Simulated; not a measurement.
# The complex V_O-H in SiO2 (P3_121) at charge +1, part 2 of 2

One charge state (+1) of a complex in SiO2 (P3_121), run in a cell of 72 host atoms with 1 O taken out and 1 H put in.

Plane-wave PAW DFT, r2SCAN; relaxation and single points of a defect supercell at fixed charge in a uniform background.

So far: Starting point; Relaxation, r2SCAN.

**2. Relaxation, r2SCAN (continued)**

Level of this step: plane-wave PAW DFT, r2SCAN; relaxation of all atoms of a defect supercell at fixed charge in a uniform background; PAW set soft_1.

Relaxation path:

```tsv
step	energy less that of the first step (eV)	largest force component (eV/Å)
1	0.0000	3.9208
2	-2.2345	2.4412
3	-3.8461	0.6383
4	-3.9094	0.6830
5	-3.9463	0.2345
6	-3.9511	0.2121
7	-3.9574	0.0639
8	-3.9584	0.0367
9	-3.9584	0.0416
10	-3.9590	0.0084
```

Relaxation step 9 was tried and not accepted.

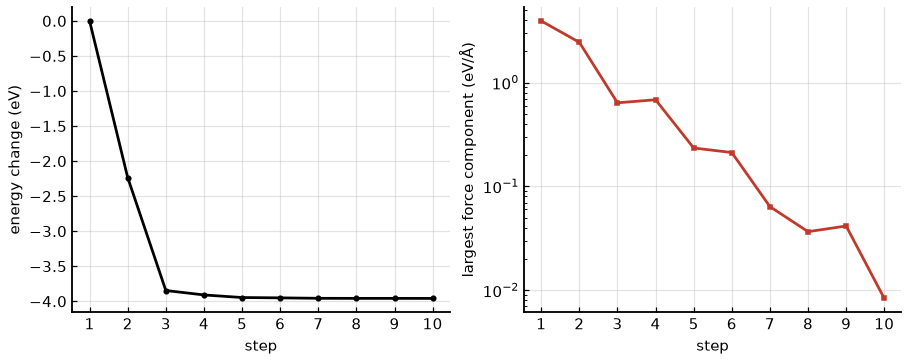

Energy and largest force along the relaxation.

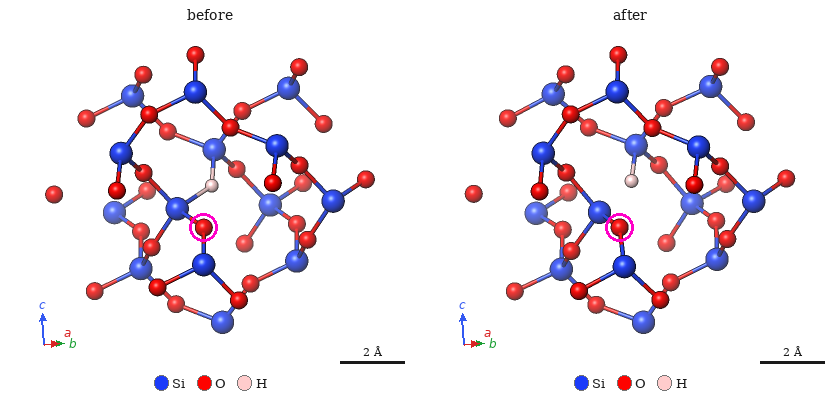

Before and after: the atoms that start within 5 Å of the centre. O9, which moves most, is ringed if it is among them. Bonds to atoms that aren't drawn are left out.

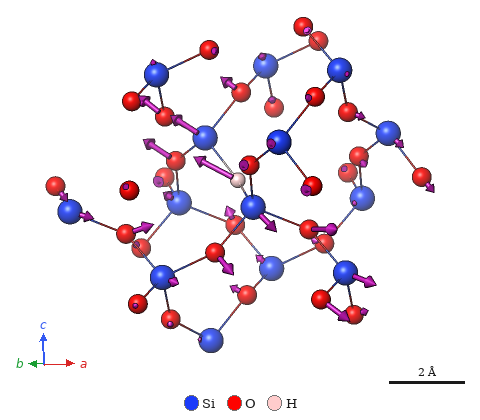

Displacements in the relaxation from the typed sites near the centre, exaggerated, the mean shift taken out; the longest in the cell stands for 0.33 Å. Bonds to atoms that aren't drawn are left out.

The atoms that moved most (Å, from the sites as typed, ahead of the random displacement, the mean shift of all atoms taken out):

```tsv
atom	dx	dy	dz	length
O9	0.192	-0.263	0.006	0.326
H72	-0.269	0.077	0.142	0.313
O33	-0.195	0.129	0.120	0.263
Si29	-0.197	0.118	0.120	0.259
O39	0.196	-0.029	-0.107	0.225
O8	0.162	-0.063	-0.120	0.212
O14	-0.148	0.072	0.114	0.200
Si37	0.166	-0.091	-0.062	0.199
```

The largest force component ends at 0.0084 eV/Å, within the tolerance of 0.02 eV/Å. The energy fell by 3.96 eV, counted from the randomly displaced start.

Neighbours of the ideal centre at the end:

```tsv
atom	distance (Å)
H72	0.377
Si10	1.718
Si29	1.861
O15	2.541
O34	2.735
O4	2.786
O14	2.822
O33	2.871
O9	2.892
```

Neighbours of the added atoms: H72: Si29 1.50, Si10 2.04, O34 2.51 Å.

**3. Levels and charges at this geometry**

Defect states can disperse in a cell of this size, so the energy is taken again at a 2×2×2 shifted mesh, on the relaxed structure. This run also reports how far each state near the gap is spread, and the spin density at the nuclei.

The sampling is now a 2×2×2 shifted mesh.

Contents of qp1_M2.point/input.yaml:

```yaml
crystal:
  checkpoint: "../qp1_M2.relax.run"
  host: checkpoint
total_charge: 1
basis:
  ecutwfc: 500
  xc_grid: 2
hamiltonian:
  xc: r2scan
  pseudopotentials: { kind: paw, paw: { folder: soft_1 } }
kpoints:
  mp_grid: { grid: [2, 2, 2], shift: [0.5, 0.5, 0.5] }
magnetization:
  spin_polarized: true
  initial_magnetization: 2
  spin_locking: { lock_magnetization: hard }
scf:
  occupations: { method: fermi_dirac, width: 0.01 }
  max_iter: 80
output:
  forces: true
  eigenvalues: true
  charged_corrections:
    epsilon: [2.49, 2.49, 2.52]
    static_epsilon: [4.64, 4.64, 4.86]
    defect_position: [0.293394, 0.427913, 0.558959]
  eigenstates: { localisation: true }
  populations: true
  efg: {}
  band_densities: [{ bands: [v1, v1] }, { bands: [c1, c1] }]
  write_density: true
  write_potential: true
  volumetric_format: npy
  elf: true
checkpoint:
  read: "../qp1_M2.relax.run"
  write: "../qp1_M2.point.run"
  compress: false
  write_wavefunctions: false
  write_every: 100000
```

On the command line:

```console
$ dft run input.yaml --threads 8 --pin off --max-ram 15073MiB --backend cpu --events-out ev --progress --plain --runs-dir out
```

Numbers of over 12 decimals in the logs are rounded to 6 here.

Log:

```text
[...]
crystal.checkpoint: the structure is that of <dir>, a `relax` run, at its step 10: its result, under r2scan at a charge of 1 e; 72 atoms read, 0 with a starting moment; crystal.structure_sha256 for this input is
[...]
Crystal: 72 atoms, lattice volume = 908.797 Å³
Basis set: ecut = 500 eV, 23025 PW (Γ), exchange–correlation on 144×144×160 points (8 copies of the dense FFT grid, shifted against one another)
Bands: 262, of which v1, the nominal top of the filled ones, is band 189 counted from 1 (188 counted from 0)
Symmetry: 1 space group operations
[...]
k-points: 4 of 8 (time reversal used)
[...]
Stability of the state it starts from, as read at its close in the collinear treatment: not read, because the mixer in use, unlike msr1, does not test its closes by its own steps (another_mixer); its run was given moments
Starting moments: Σ|m| = 2 μB on 72 of 72 sites; this step starts from the density that it was given
[...]
SCF iter   1: F=—  HF=-42167.137241 eV  |F-HF|=—  |Δ(HF+E_count)|=         —  Δρ=1.34e-3 (↑3.77e-5 ↓1.34e-3)  dr2=2.02e-2  dr2_τ=2.82e-4  dr2_m=3.75e-3  M=2.000 μB ∫|m|=2.183 μB  β_m=1.20  ethr=5.47e-6  ⟨swp⟩=7.0  Hψ=16924  notcnv=0
[...]
spin=Collinear: Kerker preconditioning applied to the charge; magnetization (m = ρ↑ − ρ↓) channel mixes plain (no charge-response kernel on spin).
SCF iter   2: F=—  HF=-42167.136700 eV  |F-HF|=—  |Δ(HF+E_count)|=   5.41e-4  Δρ=5.48e-4 (↑4.62e-4 ↓5.48e-4)  dr2=1.47e-2  dr2_τ=2.96e-5  dr2_m=5.84e-5  M=2.000 μB ∫|m|=2.182 μB  β_m=1.20  ethr=5.36e-6  ⟨swp⟩=2.8  Hψ=3292  notcnv=0  κ⁻¹=1.0e0(r=1)
[...]
SCF iter  18: F=-42167.136704 eV  HF=-42167.136704 eV  |F-HF|=3.15e-8  |Δ(HF+E_count)|=   2.69e-8  Δρ=1.18e-6 (↑1.11e-6 ↓1.18e-6)  dr2=6.93e-8  dr2_τ=5.69e-10  dr2_m=4.43e-10  M=2.000 μB ∫|m|=2.178 μB  ethr=2.65e-11  ⟨swp⟩=12.0  Hψ=14503  notcnv=0
SCF 1 converged in 18 iterations: F = -42167.136704 eV  dr2 = 6.93e-8
[...]
this state was not tested for a lower state beside it, because the mixer in use, unlike msr1, does not test its closes by its own steps (another_mixer; see scf.mixing.algorithm and scf.lower_state_search)
SCF converged after 18 iterations
Magnetization: 2.0000 μB (190.0000 up, 188.0000 down)
Absolute magnetization: 2.1818 μB (∫|ρ↑−ρ↓|, with the PAW one-centre terms)
[...]
Per-site moments (μB) at R_I (Å): [(-0.00049905, 0.665332), (-0.000614341, 0.664378), (-0.000795239, 0.664010), [... 69 left out ...]
Free energy (F): -42167.136704 eV
[...]
Internal energy: -42167.126628 eV  (E = F + TS)
E sigma→0 (E₀):  -42167.131666 eV
Entropy (-TS):   -0.010076 eV (-0.140 meV/atom)
Fermi energy:    3.732544 (↑ 7.287164, ↓ 1.888149) eV
[...]
--- Forces (eV/Å), atoms counted from 1 ---
  atom   1  Si    -0.02597137    -0.01913649     0.00018861
  atom   2  Si     0.02493876     0.02377970     0.03125352
  [... 1 atom left out ...]
  atom   4  O      0.00418081    -0.00062069    -0.01902562
  [... 4 atoms left out ...]
  atom   9  O      0.03275070     0.02984585    -0.02697578
  atom  10  Si    -0.05090249    -0.01387918     0.05209392
  [... 3 atoms left out ...]
  atom  14  O      0.00594967     0.01317024     0.00199277
  atom  15  O     -0.00560406     0.01546649    -0.04095753
  [... 13 atoms left out ...]
  atom  29  Si     0.03691915    -0.03965450    -0.01249270
  [... 3 atoms left out ...]
  atom  33  O     -0.01249925     0.01760579     0.00220417
  atom  34  O      0.00114829     0.01132338     0.00011281
  [... 9 atoms left out ...]
  atom  44  O     -0.01951225    -0.01058238     0.00228168
  [... 27 atoms left out ...]
  atom  72  H     -0.00651230     0.00798958    -0.00315498
  max |Σ_I F_I| component: 1.32e-3 eV/Å
--- PAW observables at the nuclei: V_zz in 10²¹ V/m², potentials from the cell's mean, atoms counted from 1 ---
  [... 6 lines on atoms farther from the defect left out ...]
  atom   4  O  V_zz =    +8.097602   η = 0.3233   by run symmetry: allowed
            electrostatic potential = -619.130019 V   contact ρ = 2153.393929 e/Å³   contact ρ_s (e/Å³): all electrons +0.671058, valence +0.806460
  [... 8 lines on atoms farther from the defect left out ...]
  atom   9  O  V_zz =    +8.298379   η = 0.2740   by run symmetry: allowed
[...]
atom  10  Si V_zz =    -2.523666   η = 0.3318   by run symmetry: allowed
[...]
atom  14  O  V_zz =    +8.369030   η = 0.2388   by run symmetry: allowed
[...]
atom  15  O  V_zz =    +8.383487   η = 0.0861   by run symmetry: allowed
[...]
atom  29  Si V_zz =    -2.298445   η = 0.5674   by run symmetry: allowed
[...]
atom  33  O  V_zz =    +8.243022   η = 0.2235   by run symmetry: allowed
[...]
atom  34  O  V_zz =    +8.377228   η = 0.2169   by run symmetry: allowed
[...]
atom  44  O  V_zz =    +8.566047   η = 0.1518   by run symmetry: allowed
[...]
atom  72  H  V_zz =    +1.153242   η = 0.0623   by run symmetry: allowed
[...]
F Makov-Payne    = n/a  (the rows are of the electrons' constant alone; dft place-levels tells what screens the charge)
[...]
--- Band table (eV; the first three rows and the last of 8) ---
[...]
[... further k-points left out ...]
--- Löwdin populations: 72 sites ---
  site symbol       q [e]    m [muB]
     0     Si      2.1892    -0.0035
     1     Si      2.1987    -0.0011
  [... 1 atom left out ...]
     3      O      6.7569     0.0839
  [... 4 atoms left out ...]
     8      O      6.7660     0.0717
     9     Si      2.6062     0.6316
  [... 3 atoms left out ...]
    13      O      6.7655     0.0399
    14      O      6.7579     0.0643
  [... 13 atoms left out ...]
    28     Si      2.4329     0.1317
  [... 3 atoms left out ...]
    32      O      6.7714     0.0364
    33      O      6.7769     0.0262
  [... 9 atoms left out ...]
    43      O      6.7737     0.0315
  [... 27 atoms left out ...]
    71      H      1.1435    -0.0166
  spilling = 0.013662 (of n_electrons = 378.000000)
--- Band densities, each state counted as filled ---
  window                                       electrons  max residual (eV)  cut levels
  bands: [v1, v1]                    1.000000 + 1.000000             4.3e-8           0
  bands: [c1, c1]                    1.000000 + 1.000000             1.9e-4           0
```

It took 2.6 min on 8 threads of Arm Neoverse V2, shared host; peak memory 10 GiB.

In the SCF lines HF is the Harris–Foulkes energy and dr2 the Hartree energy of the density residual, in eV; the loop may stop once dr2 is under the threshold and the program's other checks hold. Hψ counts applications of the Hamiltonian.

Under r2SCAN at a 2×2×2 shifted mesh the largest force component on this structure is 0.08 eV/Å.

From eigenstates.tsv, first k-point; energies on the run's zero. The participation number counts the atoms that a state is spread over, of 72; bands count from 0.

```tsv
spin	band	energy (eV)	occupation	participation	largest share on	share
down	182	1.716	1.00	36.2	O71	0.06
down	183	1.737	1.00	36.2	O15	0.06
down	184	1.782	1.00	28.6	O60	0.08
down	185	1.812	1.00	29.6	O5	0.08
down	186	1.833	1.00	33.3	O67	0.06
down	187	1.874	0.80	41.8	O50	0.04
down	188	1.914	0.07	42.0	O16	0.05
down	189	7.888	0.00	5.2	Si10	0.36
down	190	9.422	0.00	63.5	H72	0.03
down	191	9.957	0.00	40.7	H72	0.08
down	192	10.159	0.00	56.3	O22	0.04
up	184	1.721	1.00	29.1	O60	0.08
up	185	1.747	1.00	29.8	O5	0.09
up	186	1.770	1.00	30.8	O67	0.08
up	187	1.800	1.00	41.2	O17	0.05
up	188	1.820	1.00	38.3	O62	0.05
up	189	5.570	1.00	4.7	Si10	0.38
up	190	9.349	0.00	60.1	H72	0.05
up	191	9.795	0.00	25.4	H72	0.13
up	192	10.044	0.00	37.8	H72	0.10
up	193	10.286	0.00	41.0	H72	0.08
up	194	10.361	0.00	47.1	O58	0.05
```

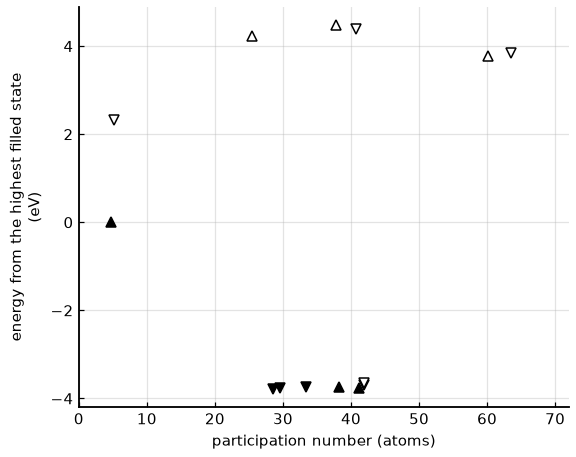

States next to the filling edge at the first k-point: energy against spread. Filled marks are occupied, open marks empty; triangles up and down are the spins.

Löwdin populations of the atoms near the centre, and their excess over far atoms of the same element, which can also hold differences between inequivalent host sites (the log counts sites from 0):

```tsv
atom	distance from the centre (Å)	electrons	excess
H72	0.38	1.143	-
Si10	1.72	2.606	0.416
Si29	1.86	2.433	0.242
O15	2.54	6.758	-0.018
O34	2.74	6.777	0.001
O4	2.79	6.757	-0.019
O14	2.82	6.766	-0.010
O33	2.87	6.771	-0.005
```

The largest moments in the atoms' spheres: Si10 0.10, O4 0.07, O9 0.07, O15 0.06, O8 0.03, O14 0.03 μB.

Isotropic hyperfine couplings from the contact spin densities (Fermi contact term with core polarisation, no dipolar part), the largest:

```tsv
atom	isotope	distance from the centre (Å)	contact spin density (e/Å³)	A (MHz)
Si10	29Si	1.72	10.1	-666.4
Si29	29Si	1.86	2.92	-192.5
O9	17O	2.89	1.17	-52.7
O15	17O	2.54	0.832	-37.4
O4	17O	2.79	0.671	-30.1
O34	17O	2.74	0.244	-10.9
O33	17O	2.87	0.227	-10.2
Si37	29Si	4.39	0.152	-10.0
O14	17O	2.82	0.209	-9.4
Si12	29Si	4.05	0.132	-8.7
```

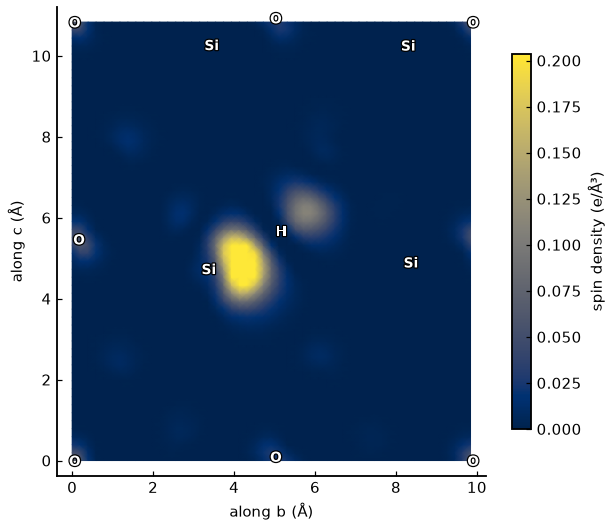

Spin density in the bc plane at fractional x = 0.293, through the centre, with atoms of Si and O and H within 0.45 Å of it.

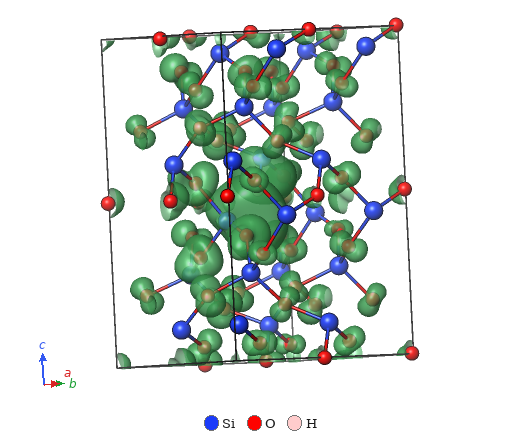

Surface of spin density = 0.011 e/Å³, which holds about 70 % of the integral of its size. Bonds to atoms that aren't drawn are left out.

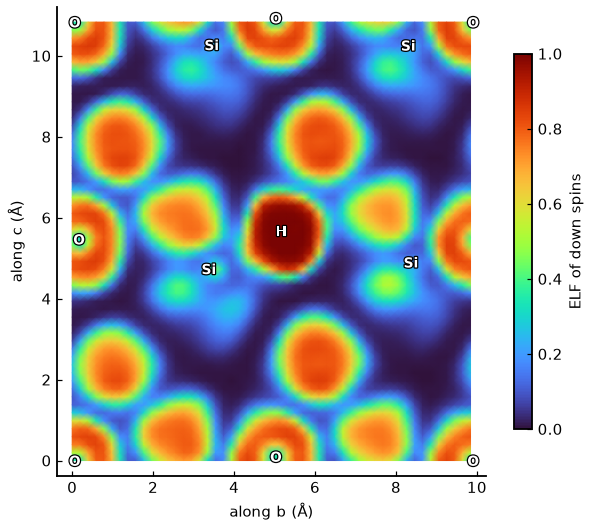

ELF of down spins in the bc plane at fractional x = 0.293, through the centre, with atoms of Si and O and H within 0.45 Å of it. It is the smooth field of the valence electrons, not physical close to the nuclei.

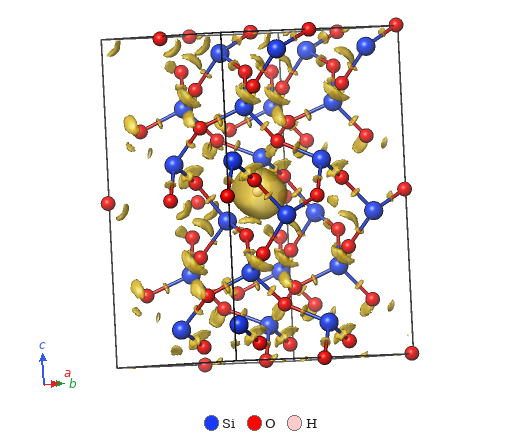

Surface of ELF of down spins = 0.85. Bonds to atoms that aren't drawn are left out.

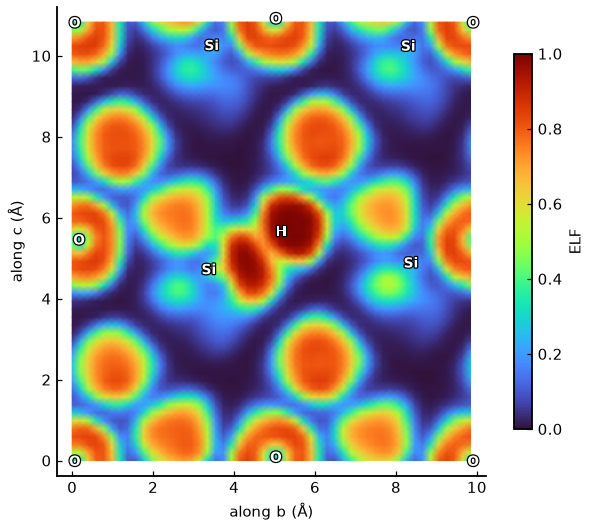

ELF in the bc plane at fractional x = 0.293, through the centre, with atoms of Si and O and H within 0.45 Å of it. It is the smooth field of the valence electrons, not physical close to the nuclei.

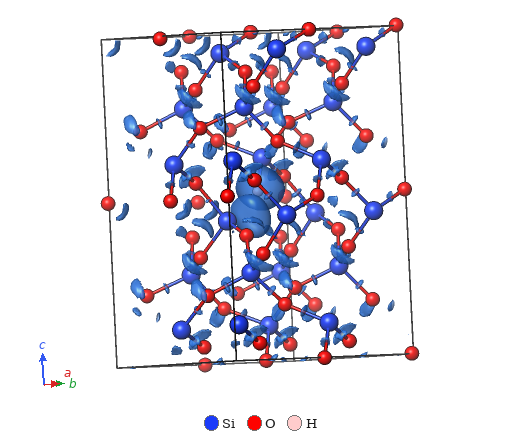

Surface of ELF = 0.85. Bonds to atoms that aren't drawn are left out.

From the caveats of place-levels on the r2SCAN run of this state at a 2×2×2 shifted mesh, each cut to its opening words:

- charge +1 (2 μB): it parts from the run at its places by a charge that spreads by about 5.2 Å along one vector (1.9 Å or more is wide), by its potential at epsilon [2.49, 2.49, [...]
- charge +1 (2 μB): its alignment with the host at atomic sites is doubtful: the mean over the far sites moves by +0.0730 eV from their farther parts to their nearer, more than [...]
- charge +1 (2 μB): its displacements don't fall off away from the defect: farther atoms stand 0.039 Å off the host's places
- charge +1 (2 μB): its moments are held at its close (magnetization.spin_locking), by a field of 1.841 eV a Bohr magneton, and its energy and levels are of the state that this [...]
- charge +1 (2 μB): flagged: stability check not made

**4. Outcome**

```
charge                                                                 : +1
total moment                                                           : 2.00 μB, locked in the input
energy over the lowest state of this charge, uncorrected               : 4.55 eV
energy gained in the first finished relaxation of this state as set up : 3.96 eV, from the start as set up
largest displacement from the places given at the start                : 0.33 Å
atoms nearest to the centre                                            : H 0.38, Si 1.72, Si 1.86, O 2.54, O 2.74, O 2.79, O 2.82 Å
states at the filling edge                                             : filled in part
```

At charge +1 the cell relaxes by 3.96 eV from its start (a figure that depends in part on that start) in its first finished relaxation; after the last one (r2SCAN) atoms stand up to 0.33 Å from the places given at the start. place-levels (r2SCAN) holds charge +1 at 0 μB (lowest) and 2 μB (4.39 eV over the lowest), and puts (+2/+1) at 0.00 eV (with band filling) and (+1/0) at 4.11 eV above the valence top, with a gap of 6.60 eV. Another run of this charge, with another spin or start, lies 4.55 eV lower under r2SCAN at a 2×2×2 shifted mesh, so this is not the ground state. The energy fell by 3.959 eV from the randomly displaced start; against the sites as typed, O9 ends farthest off, by 0.33 Å, once the mean shift is taken out. Under r2SCAN at a 2×2×2 shifted mesh, some levels at the filling edge are filled in part, under a smearing of 0.01 eV. Under r2SCAN the spin or a carrier reads as spread out; as far as it is, those hyperfine couplings shrink as the cell grows and aren't those of a centre alone. What this leaves open: r2SCAN makes the gap too small and tends to spread out bound carriers.

[Logs are printed without paths, hosts, clocks, repeated set-up lines and the standing remarks that a program may print on its own settings, such as how far it seeks lower states.]

[Hosts, paths, dates, database ids (printed as entryN), source tags and the programs' standing remarks are cut or masked in the printed files.]

[A defect's name tells the site on which it was built; relaxed atoms can leave that site.]

[For some hosts the program warned that the k-mesh of the response run may be too coarse for force constants and the static dielectric constant; such warnings are not shown here.]
